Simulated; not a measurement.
## Phonon calculation of PbI$_{2}$

System: PbI$_{2}$ (P-3m1, 3 atoms in the cell).
Method: DFT, PBEsol, PAW with the program's default frozen-core files, scalar-relativistic; harmonic phonons by finite displacements, no spin polarisation.

The structure derives from an entry of the Crystallography Open Database. It belongs to a series of runs on one base structure; here: zone-centre phonons by PAW under 10 GPa. Figures and captions count atoms from 1; the log counts them from 0 in places.

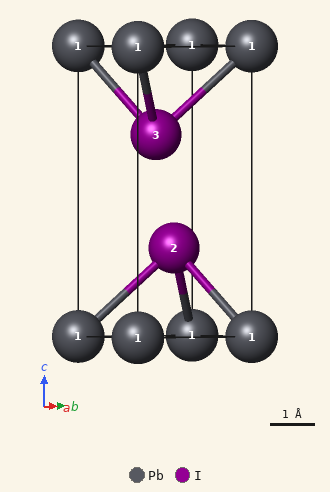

Fig. 1: The structure as given in the input (ball-and-stick view of the cell of the calculation, seen at an oblique angle; atoms are numbered from 1 in the order of the input).

The input:
```yaml
crystal:
  lattice:
    - [4.01329415192, 0.0, 0.0]
    - [-2.00664707596, 3.47561468843, 0.0]
    - [0.0, 0.0, 6.61886261379]
  atoms:
    - { symbol: Pb, position: [0.0, 0.0, 0.0] }
    - { symbol: I, position: [0.333333333333, 0.666666666667, 0.303554936143] }
    - { symbol: I, position: [0.666666666667, 0.333333333333, 0.696445063857] }
kpoints:
  mp_grid: { grid: [6, 6, 4] }
scf:
  occupations: { method: fixed }
hamiltonian:
  xc: pbesol
  pseudopotentials: { kind: paw }
phonons:
  supercell: [1, 1, 1]
```

Machine: 1 thread of Arm Neoverse V1, 112 GiB of memory available, shared host.

Command:
```bash
dft run input.yaml --threads 1 --pin off --max-ram 3072MiB --backend cpu --events-out ev --progress --plain --runs-dir out
```

The program's output:
```
Engine: dft, aarch64-unknown-linux-gnu
Pseudopotentials: kind: paw
Pseudopotential: Pb, paw, valence charge 14, recommended cutoff 420 eV (normal), Pb.paw
Pseudopotential: I, paw, valence charge 17, recommended cutoff 420 eV (normal), I.paw
Functional definition: PBEsol
  exchange = pbesol_x
  correlation = pbesol_c
Crystal: 3 atoms, lattice volume = 92.324 Å³
Basis set: ecut = 420 eV, 1799 PW (Γ), exchange–correlation on 54×54×90 points (8 copies of the dense FFT grid, shifted against one another)
Bands: 29, of which v1, the nominal top of the filled ones, is band 24 counted from 1 (23 counted from 0)
Symmetry: 12 space group operations
k-points: 24 of 144
Non-local potential: Pb, projectors of the file, l = 0: 2, l = 1: 2, l = 2: 2, l = 3: 2
Non-local potential: I, projectors of the file, l = 0: 2, l = 1: 2, l = 2: 2, l = 3: 2
PAW form: soft (Blöchl's): semilocal exchange-correlation on the pseudo side does not see the compensation charge
PAW frozen core: Pb, regenerated for the run's functional, and the local potential with it (the file was generated under x = pbe(κ = 0.804, μ = 0.2195149727645171), c = pbe(β = 0.06672455060314922))
PAW frozen core: I, regenerated for the run's functional, and the local potential with it (the file was generated under x = pbe(κ = 0.804, μ = 0.2195149727645171), c = pbe(β = 0.06672455060314922))
PAW one-centre angular grid: Pb, 590 points (default); XC on 64 Gauss nodes
PAW one-centre angular grid: I, 590 points (default); XC on 64 Gauss nodes
Initial density: superposition of atomic densities (neutral atoms: chi_scale 0, normalization atom), corrected by the library's trained network
Initial wavefunctions: pseudopotential atomic-orbital guess
Functional: x = pbesol(κ = 0.804, μ = 0.12345679012345678), c = pbesol(β = 0.046)
SCF iter   1: F=—  HF=-26620.633100 eV  |F-HF|=—  |Δ(HF+E_count)|=         —  Δρ=2.55e-3  dr2=7.08e-3  ethr=1.77e-3  ⟨swp⟩=5.0  Hψ=2661  notcnv=0  defer=67
preconditioner: auto → Resta (q_TF=auto, 2.447 Å⁻¹)  ε∞=3.2  [insulator: Δε(μ)=0.478 eV  Ē_g=13.773 eV  n_scr=22 (ndim 8)  ℏωp=20.4 eV  f_vac=0.012  ε∞_Penn≈3.2]
SCF iter   2: F=—  HF=-26620.629327 eV  |F-HF|=—  |Δ(HF+E_count)|=   3.77e-3  Δρ=1.37e-3  dr2=1.81e-3  ethr=1.47e-5  ⟨swp⟩=2.5  Hψ=1217  notcnv=0  defer=69
SCF iter   3: F=—  HF=-26620.629049 eV  |F-HF|=—  |Δ(HF+E_count)|=   2.78e-4  Δρ=2.77e-4  dr2=6.14e-5  ethr=3.77e-6  ⟨swp⟩=3.0  Hψ=1299  notcnv=0  defer=69
SCF iter   4: F=—  HF=-26620.629045 eV  |F-HF|=—  |Δ(HF+E_count)|=   4.05e-6  Δρ=1.18e-4  dr2=1.39e-5  ethr=1.28e-7  ⟨swp⟩=2.0  Hψ=1248  notcnv=0  defer=68
SCF iter   5: F=—  HF=-26620.629041 eV  |F-HF|=—  |Δ(HF+E_count)|=   4.27e-6  Δρ=3.58e-5  dr2=1.37e-6  ethr=2.90e-8  ⟨swp⟩=3.0  Hψ=1248  notcnv=0  defer=63
SCF iter   6: F=—  HF=-26620.629044 eV  |F-HF|=—  |Δ(HF+E_count)|=   3.71e-6  Δρ=8.64e-6  dr2=8.49e-8  ethr=2.86e-9  ⟨swp⟩=3.0  Hψ=1253  notcnv=0  defer=56
SCF iter   7: F=—  HF=-26620.629044 eV  |F-HF|=—  |Δ(HF+E_count)|=   1.25e-8  Δρ=1.79e-6  dr2=5.77e-9  ethr=1.77e-10  ⟨swp⟩=2.0  Hψ=1248  notcnv=0  defer=56
SCF iter   8: F=—  HF=-26620.629044 eV  |F-HF|=—  |Δ(HF+E_count)|=   1.63e-9  Δρ=3.52e-7  dr2=1.52e-10  ethr=1.20e-11  ⟨swp⟩=2.0  Hψ=1248  notcnv=0  defer=56
SCF iter   9: F=-26620.629044 eV  HF=-26620.629044 eV  |F-HF|=3.64e-12  |Δ(HF+E_count)|=  1.60e-10  Δρ=1.12e-7  dr2=1.53e-11  ethr=1.00e-12  ⟨swp⟩=13.5  Hψ=4235  notcnv=0
SCF 1 converged in 9 iterations: F = -26620.629044 eV  dr2 = 1.53e-11
  greatest PAW one-centre occupation: 0.999 electrons in one spin orbital (limit 2), on the I atom at site 2 (counted from 0), in its partial waves of l = 2
Symmetry: 2 space group operations
k-points: 47 of 144 (time reversal used)
Initial density: handed on by an earlier stage of this run
Initial wavefunctions: those handed on with the density
iter 1 solved again at ethr=3.00e-8 eV; its pass at ethr=3.10e-3 eV (dr2=1.44e-5 eV) is discarded
SCF iter   1: F=—  HF=-26620.629025 eV  |F-HF|=—  |Δ(HF+E_count)|=         —  Δρ=4.70e-5  dr2=5.93e-6  ethr=3.00e-8  ⟨swp⟩=3.3  Hψ=5910  notcnv=0  defer=125
preconditioner: auto → Resta (q_TF=auto, 2.447 Å⁻¹)  ε∞=3.2  [insulator: Δε(μ)=0.503 eV  Ē_g=13.785 eV  n_scr=22 (ndim 8)  ℏωp=20.4 eV  f_vac=0.011  ε∞_Penn≈3.2]
SCF iter   2: F=—  HF=-26620.629025 eV  |F-HF|=—  |Δ(HF+E_count)|=   1.61e-7  Δρ=2.48e-5  dr2=9.86e-7  ethr=1.24e-8  ⟨swp⟩=2.0  Hψ=1469  notcnv=0  defer=60
SCF iter   3: F=—  HF=-26620.629028 eV  |F-HF|=—  |Δ(HF+E_count)|=   3.09e-6  Δρ=8.13e-6  dr2=7.50e-8  ethr=2.05e-9  ⟨swp⟩=2.0  Hψ=1561  notcnv=0  defer=53
SCF iter   4: F=—  HF=-26620.629028 eV  |F-HF|=—  |Δ(HF+E_count)|=   3.05e-9  Δρ=1.40e-6  dr2=2.18e-9  ethr=1.56e-10  ⟨swp⟩=2.0  Hψ=1721  notcnv=0  defer=53
SCF iter   5: F=—  HF=-26620.629028 eV  |F-HF|=—  |Δ(HF+E_count)|=   1.16e-9  Δρ=3.43e-7  dr2=8.63e-11  ethr=4.54e-12  ⟨swp⟩=2.6  Hψ=2266  notcnv=0  defer=53
SCF iter   6: F=—  HF=-26620.629028 eV  |F-HF|=—  |Δ(HF+E_count)|=  6.55e-11  Δρ=9.95e-8  dr2=9.45e-12  ethr=1.00e-12  ⟨swp⟩=6.5  Hψ=6178  notcnv=0
SCF iter   7: F=-26620.629028 eV  HF=-26620.629028 eV  |F-HF|=3.64e-12  |Δ(HF+E_count)|=    0.00e0  Δρ=2.81e-8  dr2=9.51e-13  ethr=1.00e-12  ⟨swp⟩=6.0  Hψ=5764  notcnv=0
SCF 2 converged in 7 iterations: F = -26620.629028 eV  dr2 = 9.51e-13
  greatest PAW one-centre occupation: 0.999 electrons in one spin orbital (limit 2), on the I atom at site 1 (counted from 0), in its partial waves of l = 2
iter 1 solved again at ethr=2.77e-8 eV; its pass at ethr=3.10e-3 eV (dr2=1.33e-5 eV) is discarded
SCF iter   1: F=—  HF=-26620.629030 eV  |F-HF|=—  |Δ(HF+E_count)|=         —  Δρ=5.59e-5  dr2=4.04e-6  ethr=2.77e-8  ⟨swp⟩=3.0  Hψ=6112  notcnv=0  defer=129
preconditioner: auto → Resta (q_TF=auto, 2.447 Å⁻¹)  ε∞=3.2  [insulator: Δε(μ)=0.497 eV  Ē_g=13.785 eV  n_scr=22 (ndim 8)  ℏωp=20.4 eV  f_vac=0.011  ε∞_Penn≈3.2]
SCF iter   2: F=—  HF=-26620.629031 eV  |F-HF|=—  |Δ(HF+E_count)|=   1.01e-6  Δρ=2.74e-5  dr2=6.41e-7  ethr=8.41e-9  ⟨swp⟩=2.0  Hψ=1498  notcnv=0  defer=89
SCF iter   3: F=—  HF=-26620.629031 eV  |F-HF|=—  |Δ(HF+E_count)|=   1.34e-7  Δρ=7.32e-6  dr2=4.83e-8  ethr=1.33e-9  ⟨swp⟩=2.0  Hψ=1576  notcnv=0  defer=89
SCF iter   4: F=—  HF=-26620.629031 eV  |F-HF|=—  |Δ(HF+E_count)|=   1.69e-9  Δρ=1.31e-6  dr2=1.68e-9  ethr=1.01e-10  ⟨swp⟩=2.0  Hψ=1712  notcnv=0  defer=89
SCF iter   5: F=—  HF=-26620.629031 eV  |F-HF|=—  |Δ(HF+E_count)|=  4.77e-10  Δρ=3.22e-7  dr2=1.07e-10  ethr=3.51e-12  ⟨swp⟩=3.0  Hψ=2431  notcnv=0  defer=89
SCF iter   6: F=—  HF=-26620.629031 eV  |F-HF|=—  |Δ(HF+E_count)|=  5.82e-11  Δρ=1.13e-7  dr2=9.48e-12  ethr=1.00e-12  ⟨swp⟩=1.9  Hψ=2238  notcnv=0  defer=89
SCF iter   7: F=-26620.629031 eV  HF=-26620.629031 eV  |F-HF|=3.64e-12  |Δ(HF+E_count)|=  7.28e-12  Δρ=2.18e-8  dr2=5.50e-13  ethr=1.00e-12  ⟨swp⟩=5.9  Hψ=5723  notcnv=0
SCF 3 converged in 7 iterations: F = -26620.629031 eV  dr2 = 5.50e-13
iter 1 solved again at ethr=1.70e-12 eV; its pass at ethr=3.10e-3 eV (dr2=8.14e-10 eV) is discarded
SCF iter   1: F=—  HF=-26620.629030 eV  |F-HF|=—  |Δ(HF+E_count)|=         —  Δρ=7.53e-7  dr2=1.88e-10  ethr=1.70e-12  ⟨swp⟩=3.2  Hψ=6221  notcnv=0  defer=70
preconditioner: auto → Resta (q_TF=auto, 2.447 Å⁻¹)  ε∞=3.2  [insulator: Δε(μ)=0.505 eV  Ē_g=13.786 eV  n_scr=22 (ndim 8)  ℏωp=20.4 eV  f_vac=0.011  ε∞_Penn≈3.2]
SCF iter   2: F=—  HF=-26620.629030 eV  |F-HF|=—  |Δ(HF+E_count)|=   6.89e-7  Δρ=3.61e-7  dr2=3.98e-11  ethr=1.00e-12  ⟨swp⟩=2.0  Hψ=2444  notcnv=0  defer=70
SCF iter   3: F=-26620.629030 eV  HF=-26620.629030 eV  |F-HF|=3.64e-12  |Δ(HF+E_count)|=  1.09e-11  Δρ=6.77e-8  dr2=3.48e-12  ethr=1.00e-12  ⟨swp⟩=5.0  Hψ=6092  notcnv=0
SCF 4 converged in 3 iterations: F = -26620.629030 eV  dr2 = 3.48e-12
SCF converged after 9 iterations
Free energy (F): -26620.629044 eV
Harris-Foulkes:  -26620.629044 eV  (|F-HF|=3.64e-12)
Internal energy: -26620.629044 eV  (E = F + TS)
E sigma→0 (E₀):  -26620.629044 eV
Fermi energy:    10.618243 eV
--- Per-component energies (eV) ---
  E_band       = -692.372595
  E_kinetic    = 673.274908
  E_local      = -4460.892868  (includes V_loc(G=0)·N_el)
  E_nonlocal   = 173.733109
  E_hartree    = 2239.571129
  E_xc         = -477.598333
  E_vxc        = -394.932518  (∫ρ·V_xc dr)
  E_paw        = -19724.992507  (= ΣΔE_a)
  E_vpaw       = -1162.697335  (= ΣTr[D̂ρ^β])
  E_aug_tail   = 0.000065  (compensation charges beyond the density's cutoff)
  E_ewald      = -5044.610948
  E_core_change = 0.886401  (= ΣΔE_core)
  E_smearing   = -0.000000  (= −TS)
  E_closure    = -0.000000  (closes the sum)
  Σ components = -26620.629044   (vs F -26620.629044, Δ=0.00e0)
--- Forces (eV/Å), atoms counted from 1 ---
  atom   1  Pb     0.00000000    -0.00000000     0.00000000
  atom   2  I     -0.00000000     0.00000000     0.00006892
  atom   3  I      0.00000000    -0.00000000    -0.00006892
  max |Σ_I F_I| component: 5.78e-19 eV/Å
--- Band table (eV; the first three rows and the last of 24) ---
  k-point 0: bands = ["-35.0830", "-35.0823", "-35.0748", "-35.0748", "-35.0698", "-35.0698", "-35.0336", "-35.0336", "-35.0334", "-35.0334", "-6.8513", "-6.8513", "-6.8141", "-6.7853", "-6.7853", "-4.3833", "-2.8717", "1.1230", "8.1352", "8.1672", "8.3515", "8.3515", "8.6545", "8.6545", "12.7173", "13.4769", "13.4769", "15.8816", "16.4754"]
  k-point 1: bands = ["-35.0830", "-35.0823", "-35.0747", "-35.0747", "-35.0698", "-35.0698", "-35.0336", "-35.0336", "-35.0334", "-35.0334", "-6.8512", "-6.8512", "-6.8132", "-6.7854", "-6.7854", "-4.2287", "-3.1936", "1.6105", "6.4191", "8.2161", "8.2161", "8.8443", "8.8443", "9.7709", "12.5503", "13.2578", "13.2578", "14.9551", "17.0184"]
  k-point 2: bands = ["-35.0831", "-35.0822", "-35.0747", "-35.0747", "-35.0699", "-35.0699", "-35.0336", "-35.0336", "-35.0334", "-35.0334", "-6.8512", "-6.8512", "-6.8122", "-6.7854", "-6.7854", "-3.8613", "-3.7053", "2.1922", "5.4733", "8.1355", "8.1355", "8.9828", "8.9828", "10.6182", "12.2193", "13.0551", "13.0551", "14.5183", "16.7287"]
  k-point 23: bands = ["-35.0822", "-35.0822", "-35.0757", "-35.0722", "-35.0722", "-35.0694", "-35.0333", "-35.0326", "-35.0326", "-35.0321", "-6.8964", "-6.8964", "-6.7892", "-6.7892", "-6.7610", "-2.6368", "-2.6368", "1.4676", "4.9000", "4.9000", "5.1210", "8.4118", "8.4118", "9.2572", "11.5304", "11.5304", "12.8534", "16.8303", "17.7860"]
--- Phonons: 3 displaced members + reference (amplitude 0.0025 Å, Σ member SCF iterations 17) ---
  symmetry images taken by strict's conditions (phonons.symmetry_images: auto; settled by no image being taken that strict refuses)
  ASR residual: 7.618e-5 → 0.000e0 eV/Å²; symmetrization residual: 2.105e-5 eV/Å²
  largest component of a force at the reference: 6.9e-5 eV/Å
  ASR residual per site (eV/Å²): 7.62e-5 2.91e-5 2.91e-5
  Γ frequencies (cm⁻¹): 0.00 0.00 0.00 88.58 88.58 99.46 99.46 143.51 148.17
  density of states and harmonic sums: on the 18×18×10 q-mesh, interpolated from the force constants of a 1×1×1 supercell (no non-analytic term)
  largest difference from the sums on the solved wave vectors: F 6.87e-1 eV, S 9.46e-4 and C_V 2.58e-4 eV/K
  zero-point energy: 0.049295 eV/cell   skipped modes (ω ≤ 0): 3   left out of the sums: 1.03e-4 of the cell's modes: C_V's classical limit lies that fraction below 3 k_B per atom; for a crystal, a wire or a layer, F and S can be off by more, and a phonons.interpolated_qmesh denser along its periods is the remedy for the sampling
```

Summary:

- outcome: converged
- space group (tolerance 0.01 Å): P-3m1 (164)
- electrons treated: 48
- free energy: −26620.6290 eV
- Fermi energy: 10.618 eV
- gap on the k-point mesh: 0.50 eV
- largest force (length of the vector): under 0.001 eV/Å
- wall time: 35 s
- peak memory: 0.4 GiB

Notes:

Spin–orbit coupling is left out, which matters for Pb.
